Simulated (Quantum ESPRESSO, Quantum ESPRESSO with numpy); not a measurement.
# SrO: pressure against V/V0, fitted and tested on a withheld row

The database entry behind the starting cell differs from later determinations by our own check (about 0.5 % short), so it need not match the best structure at ambient conditions.

System: SrO, 1 Sr and 1 O in the cell, space group Fm-3m. Cell as run: a = 3.671, b = 3.671, c = 3.671 Å, angles 60.0, 60.0, 60.0°, 2 atoms. From the study “SrO: band edges against volume”.

Method: DFT PBE, scalar-relativistic, plane waves, SSSP efficiency pseudopotentials (Quantum ESPRESSO 7.5). Settings shared by all rows: cutoff 60 Ry, 6×6×6 k-mesh. A parabola through the 5 volumes nearest rest with the conduction minimum at X gives dE_g/dlnV = 0.33 eV at V/V0 = 1, and the pressures give a bulk modulus of 85 GPa there, so the gap moves by -4 meV/GPa. Semilocal functionals usually give gaps that are too small, and light masses that are too light along with them. Spin–orbit coupling is left out, which can shift and split bands of the heavier elements.

Symmetry fixes shape and sites; hole masses are thermal values and scatter by a few per cent.

Results; the value marked ? is withheld:

```
V/V0  pressure (GPa)
0.88           14.48
0.91            9.90
0.94            6.03
0.96            3.79
0.98            1.78
   1               ?
1.02           -1.62
1.04           -3.07
1.06           -4.37
```

What pressure should the row at V/V0 = 1 hold? Fit a suitable law to the other rows.

**Law.** The bulk modulus is B = −dP/d ln V, and it changes with volume, so the pressure is fitted as a parabola in u = ln(V/0.98). In symbols, P = c0 + c1 u + c2 u², with pressure in GPa.

**Fit.** Least squares on 8 rows gives c0 = 1.7551, c1 = -94.4457 and c2 = 217.303.

```
V/V0          u  computed     fit  computed − fit
0.88   -0.10763     14.48  14.438           0.042
0.91  -0.074108      9.90   9.948          -0.048
0.94  -0.041673      6.03   6.068          -0.038
0.96  -0.020619      3.79   3.795          -0.005
0.98          0      1.78   1.755           0.025
1.02   0.040005     -1.62  -1.675           0.055
1.04   0.059423     -3.07  -3.090           0.020
1.06   0.078472     -4.37  -4.318          -0.052
```

At V = 0.98, where u = 0, the slope gives B = −dP/d ln V = 94.4 GPa. The fit crosses zero pressure at u = 0.0195, V = 0.9993.

**Prediction.** At V/V0 = 1, u = 0.020203, so the law predicts -0.064 GPa. The computed value is -0.02 GPa, 0.044 above the prediction. The row lies between fitted rows, so this is an interpolation. The miss is about equal to the rms residual of the fit, 0.039.

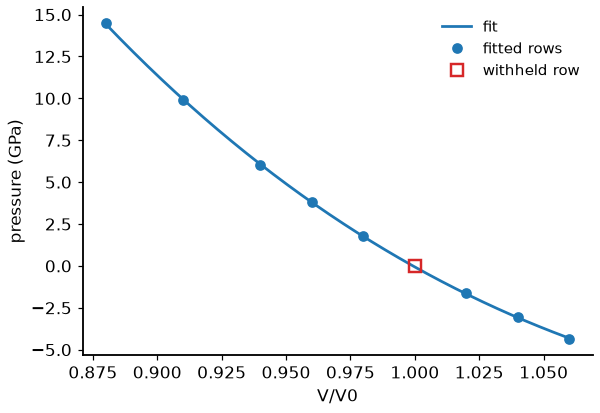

The rows, the fitted law and the withheld row.

Measured cost of this study's runs, whether or not they are used above (Quantum ESPRESSO's pw.x, PBE, SrO, 2 atoms, cutoff 60 Ry), all on 4 MPI ranks of Intel Xeon Platinum 8488C (Sapphire Rapids), shared host:

| run | k-mesh | dense mesh | runs | wall time |
| --- | --- | --- | --- | --- |
| SCF | 6×6×6 | – | 11 | 5.8 to 10 s each |
| cell relaxation | 6×6×6 | – | 1 | 24 s |
| states at fixed density | 16×16×16 | 16×16×16 | 9 | 8.9 to 12 s each |
| bands at fixed density | – | – | 18 | 4.3 to 16 s each |

Each time is that of one step. Some steps read the files of earlier runs, which need not all be listed here.

[Launcher and loader lines and one remark on files are left out of these logs.]

[Logs are printed without paths, hosts, clocks, repeated set-up lines and the standing remarks that a program may print on its own settings, such as how far it seeks lower states.]

[Hosts, paths, dates, database ids (printed as entryN), source tags and the programs' standing remarks are cut or masked in the printed files.]
